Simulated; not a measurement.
# CH₃F₂NS: a spread of methods and bases

Aim: run CH₃F₂NS under a spread of inputs, and see what each costs and gives.

Method: the settings change from run to run; program: unnamed code, Gaussian basis.

## Step 1: The geometry

The structure was relaxed beforehand with PBE0-D4 in a triple-zeta def2 set.

SMILES `NC(F)(F)S`, 8 atoms, charge 0, spin multiplicity 1.

Atoms are counted from 1 here; the program's logs count them from 0.

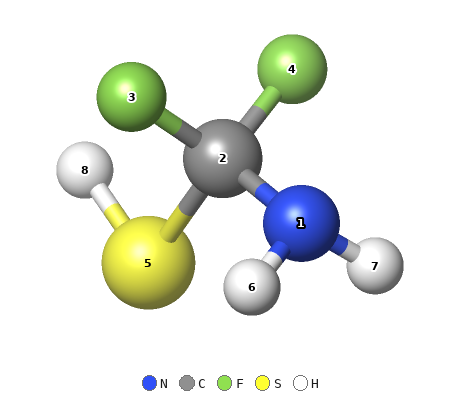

The structure; nitrogen blue, carbon grey, fluorine green, sulfur yellow, hydrogen white; atoms are numbered from 1 in the order of the file.

Geometry (Å):

```
atom    x (Å)    y (Å)    z (Å)
  N1   0.8619   0.5971  -0.7375
  C2  -0.2916   0.0127  -0.1868
  F3  -1.2400   0.9644  -0.0551
  F4  -0.7696  -0.9049  -1.0540
  S5   0.0003  -0.7803   1.4348
  H6   1.2191   1.3388  -0.1514
  H7   1.5783  -0.0925  -0.9177
  H8  -1.2662  -1.1925   1.6120
```

## Step 2: wB97/def2-TZVPD

The input, in.yaml:

```yaml
crystal:
  periodic: [false, false, false]
  atoms:
    - {symbol: N, position_ang: [0.861878, 0.597094, -0.737492]}
    - {symbol: C, position_ang: [-0.291622, 0.012672, -0.186803]}
    - {symbol: F, position_ang: [-1.240004, 0.964363, -0.055122]}
    - {symbol: F, position_ang: [-0.769593, -0.904899, -1.054030]}
    - {symbol: S, position_ang: [0.000309, -0.780278, 1.434797]}
    - {symbol: H, position_ang: [1.219079, 1.338781, -0.151352]}
    - {symbol: H, position_ang: [1.578264, -0.092526, -0.917676]}
    - {symbol: H, position_ang: [-1.266211, -1.192507, 1.611977]}
basis:
  gaussian: {orbitals: def2-TZVPD}
hamiltonian: {xc: {name: wB97}}
```

Run with:

```sh
$ dft run in.yaml --threads 2 --pin off --events-out ev --progress --plain --max-ram 4352MiB
```

Log:

```text
Functional definition: wB97
  name "wB97"
  cite "Chai & Head-Gordon, J. Chem. Phys. 128, 084106 (2008) doi:10.1063/1.2834918"
  cite "Becke, J. Chem. Phys. 107, 8554 (1997) doi:10.1063/1.475007"
  parameter omega = 0.4/bohr
  parameter cx1 = 1.13116
  parameter cx2 = -2.74915
  parameter cx3 = 12.0900
  parameter cx4 = -5.71642
  parameter css1 = -2.55352
  parameter css2 = 11.8926
  parameter css3 = -26.9452
  parameter css4 = 17.0927
  parameter cos1 = 3.99051
  parameter cos2 = -17.0066
  parameter cos3 = 1.07292
  parameter cos4 = 8.88211
  # The coefficients of nought are those of the uniform gas.
  exchange = spin_sum(e_x_unif_sr(omega)*poly(b97_u_x, 1, cx1, cx2, cx3, cx4)) + exact_x_lr(omega)
  correlation = spin_sum(e_c_pw_same_spin*poly(b97_u_same, 1, css1, css2, css3, css4))
      + integral(e_c_pw_opposite_spin*poly(b97_u_opposite, 1, cos1, cos2, cos3, cos4))
1193 factors; their error is unknown
458 factors; integrals over basis functions are off by at most 3.5e-5 eV
mean field evaluation 1: about -18843.1005 eV, gradient 5.2e1 eV
mean field evaluation 2: about -18844.1251 eV, gradient 5.0e1 eV
mean field evaluation 4: about -18847.6555 eV, gradient 2.2e0 eV
mean field evaluation 8: about -18847.6675 eV, gradient 1.5e-1 eV
mean field evaluation 16: about -18847.6466 eV, gradient 1.9e-4 eV
mean field -18847.64657463 eV, -692.6382362239 hartree, gradient 5.4e-5 eV, S^2 0.000000; 0 other end points of the search recorded, 0 dependent functions left out
reference -18847.64655864 eV, -692.6382356363 hartree; 25, 25 occupied and 202, 202 virtual orbitals, 1193 factors
Total energy: -18847.64655864 eV, -692.6382356363 hartree
```

It took 9.5 s on 2 threads of Arm Neoverse V2, shared host; peak memory 0.47 GiB.

## Step 3: rPW86-PBE/def2-TZVPP

This run has coordinates scaled by 1.25, D4 dispersion, the search for lower states set to light.

The input, in.yaml:

```yaml
crystal:
  periodic: [false, false, false]
  atoms:
    - {symbol: N, position_ang: [1.077348, 0.746368, -0.921865]}
    - {symbol: C, position_ang: [-0.364528, 0.015840, -0.233504]}
    - {symbol: F, position_ang: [-1.550004, 1.205454, -0.068902]}
    - {symbol: F, position_ang: [-0.961991, -1.131123, -1.317537]}
    - {symbol: S, position_ang: [0.000387, -0.975348, 1.793496]}
    - {symbol: H, position_ang: [1.523849, 1.673476, -0.189190]}
    - {symbol: H, position_ang: [1.972830, -0.115658, -1.147094]}
    - {symbol: H, position_ang: [-1.582764, -1.490633, 2.014972]}
basis:
  gaussian: {orbitals: def2-TZVPP}
hamiltonian: {xc: {name: rPW86-PBE}, dispersion: d4}
scf: {lower_state_search: light}
```

The command is unchanged.

Log:

```text
Functional definition: rPW86-PBE
  name "rPW86-PBE"
  cite "Murray, Lee & Langreth, J. Chem. Theory Comput. 5, 2754 (2009) doi:10.1021/ct900365q"
  cite "Perdew, Burke & Ernzerhof, Phys. Rev. Lett. 77, 3865 (1996) doi:10.1103/PhysRevLett.77.3865"
  parent pbe
  exchange = rpw86_x
  correlation = pbe_c
1108 factors; their error is unknown
mean field evaluation 1: about -18857.2285 eV, gradient 7.0e1 eV
mean field evaluation 2: about -18752.7129 eV, gradient 2.0e2 eV
mean field evaluation 4: about -18864.6777 eV, gradient 2.4e1 eV
mean field evaluation 8: about -18866.0175 eV, gradient 1.2e0 eV
mean field evaluation 16: about -18866.0075 eV, gradient 2.0e-3 eV
mean field -18866.00749192 eV, -693.3129874888 hartree, gradient 3.9e-5 eV, S^2 0.000000; 0 other end points of the search recorded, 0 dependent functions left out
reference -18866.00758935 eV, -693.3129910694 hartree; 25, 25 occupied and 183, 183 virtual orbitals, 1108 factors
Total energy: -18866.15796578 eV, -693.3185173012 hartree
```

Wall time 4.8 s (2 threads of Arm Neoverse V2, shared host); peak memory 0.26 GiB.

## Step 4: PBE/def2-TZVPP

This run has D4 dispersion, the search for lower states set to light.

The input, in.yaml:

```yaml
crystal:
  periodic: [false, false, false]
  atoms:
    - {symbol: N, position_ang: [0.861878, 0.597094, -0.737492]}
    - {symbol: C, position_ang: [-0.291622, 0.012672, -0.186803]}
    - {symbol: F, position_ang: [-1.240004, 0.964363, -0.055122]}
    - {symbol: F, position_ang: [-0.769593, -0.904899, -1.054030]}
    - {symbol: S, position_ang: [0.000309, -0.780278, 1.434797]}
    - {symbol: H, position_ang: [1.219079, 1.338781, -0.151352]}
    - {symbol: H, position_ang: [1.578264, -0.092526, -0.917676]}
    - {symbol: H, position_ang: [-1.266211, -1.192507, 1.611977]}
basis:
  gaussian: {orbitals: def2-TZVPP}
hamiltonian: {xc: {name: PBE}, dispersion: d4}
scf: {lower_state_search: light}
output: {forces: true}
```

Launched as before.

Log:

```text
Functional definition: PBE
  name "PBE"
  cite "Perdew, Burke & Ernzerhof, Phys. Rev. Lett. 77, 3865 (1996) doi:10.1103/PhysRevLett.77.3865"
  parent pbe
  parameter kappa = 0.804
  parameter beta = 0.06672455060314922
  exchange = pbe_x(kappa = kappa, mu = beta*pi^2/3)
  correlation = pbe_c(beta = beta)
1108 factors; their error is unknown
mean field evaluation 1: about -18828.6536 eV, gradient 6.6e1 eV
mean field evaluation 2: about -18805.4931 eV, gradient 1.2e2 eV
mean field evaluation 4: about -18836.0124 eV, gradient 9.7e0 eV
mean field evaluation 8: about -18836.1916 eV, gradient 1.8e-1 eV
mean field evaluation 16: about -18836.1743 eV, gradient 6.9e-3 eV
mean field -18836.17429112 eV, -692.2166375810 hartree, gradient 2.8e-5 eV, S^2 0.000000; 0 other end points of the search recorded, 0 dependent functions left out
the calculation of the forces begins
reference -18836.17432013 eV, -692.2166386472 hartree; 25, 25 occupied and 183, 183 virtual orbitals, 1108 factors
Total energy: -18836.32768096 eV, -692.2222745539 hartree
Atom 0 at     0.861878     0.597094    -0.737492 Å, force     0.038671     0.173493    -0.306144 eV/Å
Atom 1 at    -0.291622     0.012672    -0.186803 Å, force     0.372618    -0.022315     0.217215 eV/Å
Atom 2 at    -1.240004     0.964363    -0.055122 Å, force    -0.620450     0.660040     0.108378 eV/Å
Atom 3 at    -0.769593    -0.904899    -1.054030 Å, force    -0.294431    -0.635907    -0.584051 eV/Å
Atom 4 at     0.000309    -0.780278     1.434797 Å, force     0.349239    -0.118221     0.385322 eV/Å
Atom 5 at     1.219079     1.338781    -0.151352 Å, force     0.148653     0.247855     0.188871 eV/Å
Atom 6 at     1.578264    -0.092526    -0.917676 Å, force     0.264721    -0.213893    -0.058311 eV/Å
Atom 7 at    -1.266211    -1.192507     1.611977 Å, force    -0.259021    -0.091052     0.048719 eV/Å
Dipole moment:     0.329104     0.004138     0.146834 e Å
```

Wall time 2.9 s (2 threads of Arm Neoverse V2, shared host).

Largest force 0.912 eV/Å, dipole 1.73 D.

## Step 5: revPBE0/x2c-TZVPPall

This run has a grid of angular degree 23, a point charge of 0.50 e beside it, D3(BJ) dispersion.

in.yaml: that of step 4 with these lines changed.

```diff
@@ -12,5 +12,3 @@
 basis:
-  gaussian: {orbitals: def2-TZVPP}
-hamiltonian: {xc: {name: PBE}, dispersion: d4}
-scf: {lower_state_search: light}
-output: {forces: true}
+  gaussian: {orbitals: x2c-TZVPPall, final_grid: {core_spheres: 8, valence_spheres: 7, degree: 23}, point_charges: [{charge: 0.50, position_ang: [5.947, 0.002, -0.029]}]}
+hamiltonian: {xc: {name: revPBE0}, dispersion: d3bj}
```

The command is unchanged.

Log:

```text
Functional definition: revPBE0
  name "revPBE0"
  cite "Zhang & Yang, Phys. Rev. Lett. 80, 890 (1998) doi:10.1103/PhysRevLett.80.890"
  cite "Adamo & Barone, J. Chem. Phys. 110, 6158 (1999) doi:10.1063/1.478522"
  cite "Perdew, Burke & Ernzerhof, Phys. Rev. Lett. 77, 3865 (1996) doi:10.1103/PhysRevLett.77.3865"
  parameter a = 0.25
  parameter kappa = 1.245
  parameter beta = 0.06672455060314922
  exchange = (1 - a)*pbe_x(kappa = kappa, mu = beta*pi^2/3) + a*exact_x
  correlation = pbe_c(beta = beta)
1131 factors; their error is unknown
mean field evaluation 1: about -18873.9433 eV, gradient 5.4e1 eV
mean field evaluation 2: about -18870.5874 eV, gradient 6.7e1 eV
mean field evaluation 4: about -18878.8043 eV, gradient 1.6e0 eV
mean field evaluation 8: about -18878.8120 eV, gradient 7.5e-2 eV
mean field evaluation 16: about -18878.8577 eV, gradient 8.1e-5 eV
mean field -18878.85768562 eV, -693.7852233970 hartree, gradient 8.1e-5 eV, S^2 0.000000; 0 other end points of the search recorded, 0 dependent functions left out
reference -18878.85771429 eV, -693.7852244507 hartree; 25, 25 occupied and 183, 183 virtual orbitals, 1131 factors
Total energy: -18879.19727737 eV, -693.7977031639 hartree
Relativity: scalar
```

Wall time 2.3 s (2 threads of Arm Neoverse V2, shared host); peak memory 0.34 GiB.

## Step 6: CAM-B3LYP/pcseg-2

This run has a point charge of 2.00 e beside it, D3(BJ) dispersion.

in.yaml: that of step 5 with these lines changed.

```diff
@@ -12,3 +12,4 @@
 basis:
-  gaussian: {orbitals: x2c-TZVPPall, final_grid: {core_spheres: 8, valence_spheres: 7, degree: 23}, point_charges: [{charge: 0.50, position_ang: [5.947, 0.002, -0.029]}]}
-hamiltonian: {xc: {name: revPBE0}, dispersion: d3bj}
+  gaussian: {orbitals: pcseg-2, point_charges: [{charge: 2.00, position_ang: [5.690, 0.542, 0.399]}]}
+hamiltonian: {xc: {name: CAM-B3LYP}, dispersion: d3bj}
+output: {forces: true}
```

The command is unchanged.

Log:

```text
Functional definition: CAM-B3LYP
  name "CAM-B3LYP"
  cite "Yanai, Tew & Handy, Chem. Phys. Lett. 393, 51 (2004) doi:10.1016/j.cplett.2004.06.011"
  cite "Iikura, Tsuneda, Yanai & Hirao, J. Chem. Phys. 115, 3540 (2001) doi:10.1063/1.1383587"
  cite "Becke, Phys. Rev. A 38, 3098 (1988) doi:10.1103/PhysRevA.38.3098"
  cite "Lee, Yang & Parr, Phys. Rev. B 37, 785 (1988) doi:10.1103/PhysRevB.37.785"
  cite "Vosko, Wilk & Nusair, Can. J. Phys. 58, 1200 (1980) doi:10.1139/p80-159"
  parameter alpha = 0.19
  parameter beta = 0.46
  parameter omega = 0.33/bohr
  parameter ac = 0.81
  # Exact exchange under (alpha + beta erf(omega r))/r, Becke's under what is left of 1/r.
  exchange = (1 - alpha - beta)*b88_x + beta*b88_x_sr(omega) + alpha*exact_x + beta*exact_x_lr(omega)
  correlation = (1 - ac)*vwn5_c + ac*lyp_c
1033 factors; their error is unknown
246 factors; integrals over basis functions are off by at most 4.1e-5 eV
mean field evaluation 1: about -18841.3783 eV, gradient 5.7e1 eV
mean field evaluation 2: about -18840.2777 eV, gradient 6.2e1 eV
mean field evaluation 4: about -18846.6847 eV, gradient 1.7e0 eV
mean field evaluation 8: about -18846.6927 eV, gradient 1.7e-2 eV
mean field evaluation 16: about -18846.7237 eV, gradient 8.5e-5 eV
mean field -18846.72366997 eV, -692.6043201034 hartree, gradient 4.8e-5 eV, S^2 0.000000; 0 other end points of the search recorded, 0 dependent functions left out
the calculation of the forces begins
reference -18846.72378590 eV, -692.6043243637 hartree; 25, 25 occupied and 171, 171 virtual orbitals, 1033 factors
Total energy: -18846.83585569 eV, -692.6084428525 hartree
Atom 0 at     0.861878     0.597094    -0.737492 Å, force     0.889126     0.256346    -0.052341 eV/Å
Atom 1 at    -0.291622     0.012672    -0.186803 Å, force    -1.052535    -0.349751     0.249278 eV/Å
Atom 2 at    -1.240004     0.964363    -0.055122 Å, force     0.337967    -0.090550    -0.053734 eV/Å
Atom 3 at    -0.769593    -0.904899    -1.054030 Å, force     0.240235     0.160904     0.066881 eV/Å
Atom 4 at     0.000309    -0.780278     1.434797 Å, force    -0.027400     0.042289    -0.093370 eV/Å
Atom 5 at     1.219079     1.338781    -0.151352 Å, force    -0.287433     0.106666    -0.054259 eV/Å
Atom 6 at     1.578264    -0.092526    -0.917676 Å, force    -0.277169    -0.102768    -0.144533 eV/Å
Atom 7 at    -1.266211    -1.192507     1.611977 Å, force     0.104160    -0.008063     0.049660 eV/Å
Dipole moment:     0.008782    -0.082501     0.231766 e Å
```

Run time: 4.9 s. Hardware: 2 threads of Arm Neoverse V2, shared host; peak memory 0.48 GiB.

Largest force 1.137 eV/Å, dipole 1.18 D.

[end of part 1 of 2]
